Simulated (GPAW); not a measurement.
# O K ELNES/XANES of K3ClO (Pm) from DFT, part 2 of 3

Aim: the near-edge shape at the O K edge of K3ClO (Pm), and what the core hole does to it.

GPAW 26.7.0; X-ray absorption from dipole matrix elements to empty bands, plane-wave PAW LDA.

So far. Step 2 (Ground state of the crystal): The mesh shows a gap of 0.86 eV, so the hole is first treated in a charged cell, without the excited electron. Step 3 (Spectrum without a core hole, O atom 5): Main maxima below 24 eV (height): 3.5 eV (1.21), 5.8 eV (1.70), 8.4 eV (2.49), 13.1 eV (1.11) and 22.7 eV (1.13). A K edge sees empty p states on the absorber.

### Step 5. Spectrum with FCH, O atom 5

The holes are 7.2 Å apart. In GPAW the data set carries the hole's charge, so charge=0 means a charged cell and charge=-1 a neutral one. The excited electron is left out and a uniform background balances the charge. After the field has converged, empty bands are computed with the density fixed and the dipole matrix elements are summed.

Contents of xas.py:

```python
import numpy as np
from ase import Atoms
from ase.parallel import parprint, paropen
from gpaw import GPAW, PW, FermiDirac, Mixer, MixerDif, setup_paths
from gpaw.test import gen
setup_paths.insert(0, '.')
gen('O', name='fch1s', xcname='LDA', corehole=(1, 0, 1), write_xml=True)
from gpaw.mpi import world
world.barrier()

atoms = Atoms('K6Cl2O2',
    cell=[[5.10299038, 0, 5.14652504],
     [-5.14394718, 5.13676547, 0],
     [-5.14394718, -5.13676547, 0]],
    scaled_positions=[[0.02905632, 0.75652316, 0.75652316],
     [0.02905632, 0.25652316, 0.25652316],
     [0.96900341, 0.73301376, 0.23301376],
     [0.96900341, 0.23301376, 0.73301376],
     [0.50022143, 0.22965659, 0.22965659],
     [0.50022143, 0.7296566, 0.7296566],
     [0.5016102, 0.25161654, 0.75161654],
     [0.5016102, 0.75161654, 0.25161654],
     [0.00010864, 0.99303895, 0.99303895],
     [0.00010864, 0.49303895, 0.49303895]],
    pbc=True)
atoms.calc = calc = GPAW(legacy_gpaw=True, mode=PW(500), xc='LDA', setups={8: 'fch1s'},
    kpts={'size': (4, 3, 3), 'gamma': True}, occupations=FermiDirac(0.02),
    charge=0, mixer=Mixer(0.1, 5, 50), maxiter=150,
    convergence={'density': 0.0001}, txt='scf.txt')
energy = atoms.get_potential_energy() + calc.get_reference_energy()
ef = calc.get_fermi_level()
out = dict(energy=energy, fermi=ef, forces=atoms.get_forces().tolist())
parprint(f'all-electron energy {energy:.4f} eV, Fermi level {ef:.4f} eV')
ev = np.array([[calc.get_eigenvalues(k, s) for k in range(len(calc.get_ibz_k_points()))] for s in range(calc.get_number_of_spins())])
out['homo'], out['lumo'], out['counts'] = ev[ev < ef].max(), ev[ev > ef].min(), sorted(set((ev < ef).sum((0, 2)).tolist()))
out['filled'] = (ev[:, 0] < ef).sum(1).tolist()

from ase.units import Ha
from gpaw.xas import dipole_matrix_elements
nb = int(calc.get_number_of_electrons() / 2) + 164
top, nb = nb, nb + 8 + nb // 12
nscf = calc.fixed_density(kpts={'size': (5, 4, 4), 'gamma': True}, nbands=nb,
    convergence={'bands': top, 'eigenstates': 1e-5}, maxiter=60, txt='nscf.txt')
cell = atoms.cell.array
ops = [cell.T @ U.T @ np.linalg.inv(cell.T) for U in nscf.wfs.kd.symmetry.op_scc]
filled = [40]  # bands filled in the ground state, by spin
E = np.arange(-6, 34, 0.1)
fwhm = np.interp(E, [4, 25], [0.9, 3.5])
Y, X, zero, highest = 0, 0, 1e9, 1e9
for spin in range(nscf.get_number_of_spins()):
    wfs = nscf.wfs
    A = dipole_matrix_elements(wfs.setups[8])
    eps = np.zeros((wfs.kd.nibzkpts, nb))
    d = np.zeros((3, A.shape[1], wfs.kd.nibzkpts, nb), complex)
    for kpt in wfs.kpt_u:
        if kpt.s == spin and 8 in kpt.P_ani:
            eps[kpt.k] = kpt.eps_n * Ha
            d[:, :, kpt.k] = (kpt.weight * wfs.nspins / 2) ** 0.5 * np.inner(A, kpt.P_ani[8])
    world.sum(eps)
    world.sum(d)
    T = np.einsum('amkn,bmkn->abkn', d, d.conj()).real
    T = sum(np.einsum('ai,ijkn,bj->abkn', R, T, R) for R in ops) / len(ops)
    empty = np.ones_like(eps, bool) & (np.arange(nb) >= filled[spin])
    zero, highest = min(zero, eps[empty].min()), min(highest, eps[:, top - 1].min())
    lines = [(eps, T, empty)] if spin == 0 else lines + [(eps, T, empty)]
for eps, T, empty in lines:
    f = np.einsum('aakn->akn', T).reshape(3, -1)
    x = eps.ravel() - zero
    w = np.interp(x, E, fwhm) / 2.35482
    g = np.exp(-0.5 * ((E[:, None] - x) / w) ** 2) / (w * (2 * np.pi) ** 0.5)
    Y = Y + (f * empty.ravel()) @ g.T
    X = X + (f * ~empty.ravel()) @ g.T
out.update(E=E.round(2).tolist(), xas=Y.tolist(), xes=X.tolist(), zero=zero, valid=highest - zero, nk=len(eps), nb=nb)
for i in range(0, len(E), 10):
    parprint(f'{E[i]:7.2f}', *(f'{v:10.3e}' for v in Y[:, i]))
import json
with paropen('out.json', 'w') as f:
    json.dump(out, f)
```

Run with:

```sh
$ OMP_NUM_THREADS=1 mpirun -n 4 gpaw python xas.py
```

Numbers of over 12 decimals in the logs are rounded to 6 here.

Log:

```text
Input parameters:
  convergence: {density: 0.0001}
  kpts: {gamma: True,
         size: (4, 3, 3)}
  maxiter: 150
  mixer: {backend: pulay,
          beta: 0.1,
          method: separate,
          nmaxold: 5,
          weight: 50}
  mode: {ecut: 500.0,
         name: pw}
  occupations: {fixmagmom: False,
                name: fermi-dirac,
                width: 0.02}
  setups: {8: fch1s}

Initialize ...

[... PAW data sets ...]

Reference energy: -126587.428590  # eV

Spin-paired calculation

[... convergence settings ...]
Symmetries present (total): 2
  [... symmetry matrices ...]

36 k-points: 4 x 3 x 3 Monkhorst-Pack grid + [1/8,0.000000,0.000000]
14 k-points in the irreducible part of the Brillouin zone
       k-points in crystal coordinates                weights
   0:     0.00000000    0.00000000    0.00000000          1/36
   1:     0.00000000    0.33333333   -0.33333333          2/36
   2:     0.00000000    0.33333333    0.00000000          4/36
   3:     0.00000000    0.33333333    0.33333333          2/36
   4:     0.25000000   -0.33333333   -0.33333333          2/36
   5:     0.25000000    0.00000000   -0.33333333          4/36
   6:     0.25000000    0.00000000    0.00000000          2/36
   7:     0.25000000    0.33333333   -0.33333333          4/36
   8:     0.25000000    0.33333333    0.00000000          4/36
   9:     0.25000000    0.33333333    0.33333333          2/36
          ...
  13:     0.50000000    0.33333333    0.33333333          2/36

Wave functions: Plane wave expansion
  Cutoff energy: 500.000 eV
  Number of coefficients (min, max): 6867, 6932
  Pulay-stress correction: 0.000000 eV/Ang^3 (de/decut=0.000000)
  Using FFTW library
  Wavefunction extrapolation:
    Improved wavefunction reuse through dual PAW basis

Occupation numbers: Fermi-Dirac:
  width: 0.0200  # eV

Eigensolver
   Davidson(niter=2)

Densities:
  Coarse grid: 40*40*40 grid
  Fine grid: 80*80*80 grid
  Total Charge: 1.000000

Density mixing:
  Method: separate
  Backend: pulay
  Linear mixing parameter: 0.1
  old densities: 5
  Width of damping distribution: 1.1
  Damping of long wavelength oscillations: 50

[... Hamiltonian set-up ...]
Number of atoms: 10
Number of atomic orbitals: 46
Number of bands in calculation: 46
Number of valence electrons: 80
Bands to converge: occupied

... initialized

Initializing position-dependent things.

Density initialized from atomic densities
Creating initial wave functions:
  46 bands from LCAO basis set

                                   K

                             Cl K
                      K           K

                          Cl
               K            K
         O           O

Atomic positions and initial magnetic moments

Positions:
   0 K     -7.634756   -0.000000    0.149539    ( 0.0000,  0.0000,  0.0000)
   1 K     -2.490809   -0.000000    0.149539    ( 0.0000,  0.0000,  0.0000)
   2 K     -0.024379    2.568383    4.987000    ( 0.0000,  0.0000,  0.0000)
   3 K     -0.024379   -2.568383    4.987000    ( 0.0000,  0.0000,  0.0000)
   4 K      0.189942    0.000000    2.574402    ( 0.0000,  0.0000,  0.0000)
   5 K     -4.954005   -0.000000    2.574402    ( 0.0000,  0.0000,  0.0000)
   6 Cl    -2.600866   -2.568383    2.581549    ( 0.0000,  0.0000,  0.0000)
   7 Cl    -2.600866    2.568383    2.581549    ( 0.0000,  0.0000,  0.0000)
   8 O    -10.215725   -0.000000    0.000559    ( 0.0000,  0.0000,  0.0000)
   9 O     -5.071778    0.000000    0.000559    ( 0.0000,  0.0000,  0.0000)

Unit cell:
           periodic     x           y           z      points  spacing
  1. axis:    yes    5.102990    0.000000    5.146525    40     0.1287
  2. axis:    yes   -5.143947    5.136765    0.000000    40     0.1488
  3. axis:    yes   -5.143947   -5.136765    0.000000    40     0.1488

  Lengths:   7.247567   7.269563   7.269563
  Angles:   89.919951 119.882269 119.882269

Effective grid spacing dv^(1/3) = 0.1620

iter:   1   -80.174251
iter:   2   -72.611285   -1.09  -1.09
iter:   3   -62.556271   -0.50  -1.16
iter:   4   -62.586083   -1.35  -1.34
iter:   5   -61.062593   -1.25  -1.42
iter:   6   -61.199084   -1.44  -1.61
iter:   7   -60.800745   -2.17  -1.66
iter:   8   -60.774626   -2.00  -2.16
iter:   9   -60.768660c  -2.52  -2.29
iter:  10   -60.756309c  -3.22  -2.58
iter:  11   -60.755289c  -3.69  -2.95
iter:  12   -60.755850c  -4.22  -3.03
iter:  13   -60.755130c  -4.32  -3.17
iter:  14   -60.755380c  -4.37  -3.50
iter:  15   -60.755243c  -5.69  -3.42
[...]
iter:  20   -60.755118c  -6.36  -3.56
iter:  21   -60.755123c  -5.81  -3.63
iter:  22   -60.755103c  -5.89  -3.83
iter:  23   -60.755104c  -6.31  -4.35c
iter:  24   -60.755101c  -6.66  -4.36c
iter:  25   -60.755101c  -7.91c -4.79c

Converged after 25 iterations.

Dipole moment: (-2.869414, -0.000000, 0.419894) |e|*Ang

Energy contributions relative to reference atoms: (reference = -126587.428590)

Kinetic:         -6.059450
Potential:       -4.425191
External:        +0.000000
XC:             -46.374350
Entropy (-ST):   -0.000000
Local:           -3.896111
SIC:             +0.000000
--------------------------
Free energy:    -60.755101
Extrapolated:   -60.755101

Showing only first 2 kpts
 Kpt  Band  Eigenvalues  Occupancy
  0    38      2.32180    2.00000
  0    39      2.32239    2.00000
  0    40      3.65967    0.00000
  0    41      5.77354    0.00000

  1    38      2.34519    2.00000
  1    39      2.34670    2.00000
  1    40      4.70542    0.00000
[...]
Fermi level: 3.24082

Gap: 1.301 eV
Transition (v -> c):
  (s=0, k=10, n=39, [0.50, 0.00, 0.00]) -> (s=0, k=0, n=40, [0.00, 0.00, 0.00])
Direct/indirect transitions are different
Direct gap: 1.337 eV
Transition at: (s=0, k=0, n=39, [0.00, 0.00, 0.00])

Forces in eV/Ang:
  0 K     0.42497    0.00000   -0.02640
  1 K    -0.42568    0.00000   -0.02148
  2 K     0.02201   -0.42533    0.02474
  3 K     0.02201    0.42533    0.02474
  4 K    -0.01050    0.00000    0.41859
  5 K    -0.00240    0.00000   -0.42859
  6 Cl   -0.02920   -0.00465    0.00566
  7 Cl   -0.02920    0.00465    0.00566
  8 O     0.00643    0.00000   -0.00037
  9 O     0.02201    0.00000   -0.00242
Scalar-relativistic atomic LDA calculation for O (Oxygen, Z=8)
Core hole in 1s state (1s occupation: 1.0)
300 radial gridpoints.
|------------------------------------------------|
|------------------------------------------------|
[... the atom generator's iteration count ...]

Energy contributions:
-------------------------
Kinetic:      +54.046737
XC:            -5.876031
Potential:   -102.458324
-------------------------
Total:        -54.287618

state      eigenvalue         ekin         rmax
-----------------------------------------------
1s^1.0 :   -21.731873    30.611423        0.127
2s^2.0 :    -1.594915     4.066245        0.801
2p^4.0 :    -1.067100     3.825706        0.682
-----------------------------------------------
(units: Bohr and Hartree)

Generating PAW setup
Kinetic energy of the core from tauc = 30.636371
Cutoffs:
rc(s)=1.300
rc(p)=1.130
rc(d)=1.170
rc(vbar)=1.300
rc(comp)=1.260
rc(nct)=1.300

Kinetic energy of the core states: 30.611423
Charge: 1.0
Core electrons: 1.0
Valence electrons: 6.0
Pseudo-core charge: 0.000198
Shape function alpha=6.299
Pseudo-electron charge 5.280306
state    eigenvalue         norm
--------------------------------
2s(2) :    -1.594915     1.065643
*s    :    -0.594915
2p(4) :    -1.067100     0.787205
*p    :    -0.067100
*d    :     0.000000
--------------------------------

Diagonalizing with gridspacing h=0.050

state   all-electron     PAW
-------------------------------
2s:      -1.594915    -1.596334
2p:      -1.067100    -1.073375
*d:                   -0.060686
*f:                   -0.013559
-------------------------------
all-electron energy -126648.1837 eV, Fermi level 3.2408 eV
[...]
31.00  5.430e-05  5.434e-05  5.399e-05
  32.00  5.325e-05  5.300e-05  5.291e-05
  33.00  5.228e-05  5.186e-05  5.197e-05
```

Wall time 5.2 min (4 MPI ranks of Arm Neoverse V2, shared host); peak memory 0.62 GiB; 21 min of CPU time.

The O K spectrum, O atom 5, full core hole (charged cell) (energy from the lowest empty level; intensity scaled to a mean of 1 over the first 20 eV):

```tsv
E (eV)	intensity
-2.0	0.00
-0.5	0.00
1.0	0.11
2.5	0.70
4.0	1.30
5.5	1.64
7.0	1.57
8.5	1.73
10.0	1.00
11.5	0.90
13.0	1.07
14.5	0.80
16.0	0.68
17.5	0.81
19.0	0.88
20.5	1.15
22.0	1.37
23.5	1.13
25.0	0.88
26.5	0.92
28.0	1.01
29.5	1.01
```

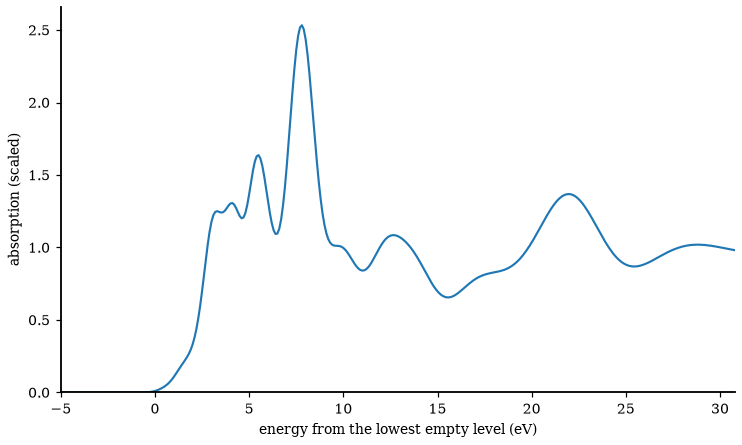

The O K edge, O atom 5, full core hole (charged cell): main maxima at 5.5, 7.8 and 22.0 eV.

Main maxima below 24 eV (height): 4.1 eV (1.31), 5.5 eV (1.64), 7.8 eV (2.53), 12.7 eV (1.09) and 22.0 eV (1.37). 

The hole costs E(hole) − E(ground) = 527.94 eV, and the lowest empty level of the hole cell on the spectrum's mesh lies at 3.66 eV, which puts the zero at 531.60 eV. One term is added: -8.83 eV, since the hole is spin-paired here and a spin-polarised one costs that much less in the free atom (computed apart). The photon energy is then 522.77 eV. The functional and the charged cell's background leave an error in such absolute values: in the free atom LDA prices this hole 4.1 eV below PBE (computed apart), and PBE is itself good to a few eV.

### Step 6. Excitation energy, O atom 5

With the excited electron kept in the cell the system stays neutral, and the energy difference is an excitation energy by itself. In a small cell that electron takes up a good share of the lowest empty band, or all of one, which shifts the value from the true onset.

Changed against the first core-hole run: core hole to XCH, with the smearing that suits a partly filled band.

Contents of scf.py:

```python
import numpy as np
from ase import Atoms
from ase.parallel import parprint, paropen
from gpaw import GPAW, PW, FermiDirac, Mixer, MixerDif, setup_paths
from gpaw.test import gen
setup_paths.insert(0, '.')
gen('O', name='fch1s', xcname='LDA', corehole=(1, 0, 1), write_xml=True)
from gpaw.mpi import world
world.barrier()

atoms = Atoms('K6Cl2O2',
    cell=[[5.10299038, 0, 5.14652504],
     [-5.14394718, 5.13676547, 0],
     [-5.14394718, -5.13676547, 0]],
    scaled_positions=[[0.02905632, 0.75652316, 0.75652316],
     [0.02905632, 0.25652316, 0.25652316],
     [0.96900341, 0.73301376, 0.23301376],
     [0.96900341, 0.23301376, 0.73301376],
     [0.50022143, 0.22965659, 0.22965659],
     [0.50022143, 0.7296566, 0.7296566],
     [0.5016102, 0.25161654, 0.75161654],
     [0.5016102, 0.75161654, 0.25161654],
     [0.00010864, 0.99303895, 0.99303895],
     [0.00010864, 0.49303895, 0.49303895]],
    pbc=True)
atoms.calc = calc = GPAW(legacy_gpaw=True, mode=PW(500), xc='LDA', setups={8: 'fch1s'},
    kpts={'size': (4, 3, 3), 'gamma': True}, occupations=FermiDirac(0.04),
    charge=-1, mixer=Mixer(0.1, 5, 50), maxiter=150,
    convergence={'density': 0.0001}, txt='scf.txt')
energy = atoms.get_potential_energy() + calc.get_reference_energy()
ef = calc.get_fermi_level()
out = dict(energy=energy, fermi=ef, forces=atoms.get_forces().tolist())
parprint(f'all-electron energy {energy:.4f} eV, Fermi level {ef:.4f} eV')
ev = np.array([[calc.get_eigenvalues(k, s) for k in range(len(calc.get_ibz_k_points()))] for s in range(calc.get_number_of_spins())])
out['homo'], out['lumo'], out['counts'] = ev[ev < ef].max(), ev[ev > ef].min(), sorted(set((ev < ef).sum((0, 2)).tolist()))
out['filled'] = (ev[:, 0] < ef).sum(1).tolist()
import json
with paropen('out.json', 'w') as f:
    json.dump(out, f)
```

Run with:

```sh
$ OMP_NUM_THREADS=1 mpirun -n 4 gpaw python scf.py
```

Log:

```text
Input parameters:
  charge: -1
  convergence: {density: 0.0001}
  kpts: {gamma: True,
         size: (4, 3, 3)}
  maxiter: 150
  mixer: {backend: pulay,
          beta: 0.1,
          method: separate,
          nmaxold: 5,
          weight: 50}
  mode: {ecut: 500.0,
         name: pw}
  occupations: {fixmagmom: False,
                name: fermi-dirac,
                width: 0.04}
  setups: {8: fch1s}

Initialize ...

[...]
2s(2) :    -1.594915     1.065643
*s    :    -0.594915
2p(4) :    -1.067100     0.787205
*p    :    -0.067100
*d    :     0.000000
--------------------------------

Diagonalizing with gridspacing h=0.050

state   all-electron     PAW
-------------------------------
2s:      -1.594915    -1.596334
2p:      -1.067100    -1.073375
*d:                   -0.060686
*f:                   -0.013559
-------------------------------
all-electron energy -126643.7669 eV, Fermi level 4.8690 eV
[key lines of the parts left out:]
Converged after 19 iterations.
Dipole moment: (-2.845380, -0.000000, 0.423338) |e|*Ang
Free energy:    -56.341861
Fermi level: 4.86904
```

Wall time 36 s (4 MPI ranks); peak memory 0.3 GiB; 2.4 min of CPU time.

The total-energy difference is 532.36 eV. With the free-atom term of -8.83 eV for this edge, the photon energy is 523.53 eV.

### Step 7. Cell without a hole, the energy reference

The cell and mesh change for the next run, so it gets a reference energy of its own.

Contents of scf.py:

```python
import numpy as np
from ase import Atoms
from ase.parallel import parprint, paropen
from gpaw import GPAW, PW, FermiDirac, Mixer, MixerDif, setup_paths
from gpaw.test import gen
setup_paths.insert(0, '.')
gen('O', name='nch1s', xcname='LDA', corehole=(1, 0, 0), write_xml=True)
from gpaw.mpi import world
world.barrier()

atoms = Atoms('K3ClO',
    cell=[[0, -5.13676547, 0],
     [-5.14394718, 0, 0],
     [0.0409568, 0, -5.14652504]],
    scaled_positions=[[0, 0.48399, 0.97094368],
     [0.5, 0.99702411, 0.03099659],
     [0, 0.95909176, 0.49977857],
     [0.5, 0.50162288, 0.4983898],
     [0, 0.98596925, 0.99989136]],
    pbc=True)
atoms.calc = calc = GPAW(legacy_gpaw=True, mode=PW(500), xc='LDA', setups={4: 'nch1s'},
    kpts={'size': (4, 4, 4), 'gamma': True}, occupations=FermiDirac(0.02),
    charge=0, mixer=Mixer(0.1, 5, 50), maxiter=150,
    convergence={'density': 0.0001}, txt='scf.txt')
energy = atoms.get_potential_energy() + calc.get_reference_energy()
ef = calc.get_fermi_level()
out = dict(energy=energy, fermi=ef, forces=atoms.get_forces().tolist())
parprint(f'all-electron energy {energy:.4f} eV, Fermi level {ef:.4f} eV')
ev = np.array([[calc.get_eigenvalues(k, s) for k in range(len(calc.get_ibz_k_points()))] for s in range(calc.get_number_of_spins())])
out['homo'], out['lumo'], out['counts'] = ev[ev < ef].max(), ev[ev > ef].min(), sorted(set((ev < ef).sum((0, 2)).tolist()))
out['filled'] = (ev[:, 0] < ef).sum(1).tolist()
import json
with paropen('out.json', 'w') as f:
    json.dump(out, f)
```

Log:

```text
Input parameters:
  convergence: {density: 0.0001}
  kpts: {gamma: True,
         size: (4, 4, 4)}
  maxiter: 150
  mixer: {backend: pulay,
          beta: 0.1,
          method: separate,
          nmaxold: 5,
          weight: 50}
  mode: {ecut: 500.0,
         name: pw}
  occupations: {fixmagmom: False,
                name: fermi-dirac,
                width: 0.02}
  setups: {4: nch1s}

Initialize ...

[...]
--------------------------------
2s(2) :    -0.872866     1.079797
*s    :     0.127134
2p(4) :    -0.337925     0.876472
*p    :     0.662075
*d    :     0.000000
--------------------------------

Diagonalizing with gridspacing h=0.050

state   all-electron     PAW
-------------------------------
2s:      -0.872866    -0.873954
2p:      -0.337925    -0.341740
*d:                    0.050276
*f:                    0.077289
-------------------------------
all-electron energy -63588.0632 eV, Fermi level 3.1123 eV
[key lines of the parts left out:]
Converged after 20 iterations.
Dipole moment: (-9.604694, -0.000000, 0.210984) |e|*Ang
Free energy:    -19.015529
Fermi level: 3.11233
```

The job ended after 15 s (4 MPI ranks; peak memory 0.2 GiB; 60 s of CPU time).

Reference energy: -63588.063 eV with the cores included.

(Part 2 of 3 ends here.)

[Banner, clock and machine lines of the logs are left out without a mark of their own.]

[Logs are printed without paths, hosts, clocks, repeated set-up lines and the standing remarks that a program may print on its own settings, such as how far it seeks lower states.]

[Hosts, paths, dates, database ids (printed as entryN), source tags and the programs' standing remarks are cut or masked in the printed files.]

[Lists of maxima count a maximum above −3 eV only where it reaches 4 % of the highest in the window and stands out from its surroundings by 2 % of it (1.5 % where it reaches 55 %); shoulders and weaker maxima are passed over, and of the rest the first, up to two pre-edge ones and the few strongest are named.]
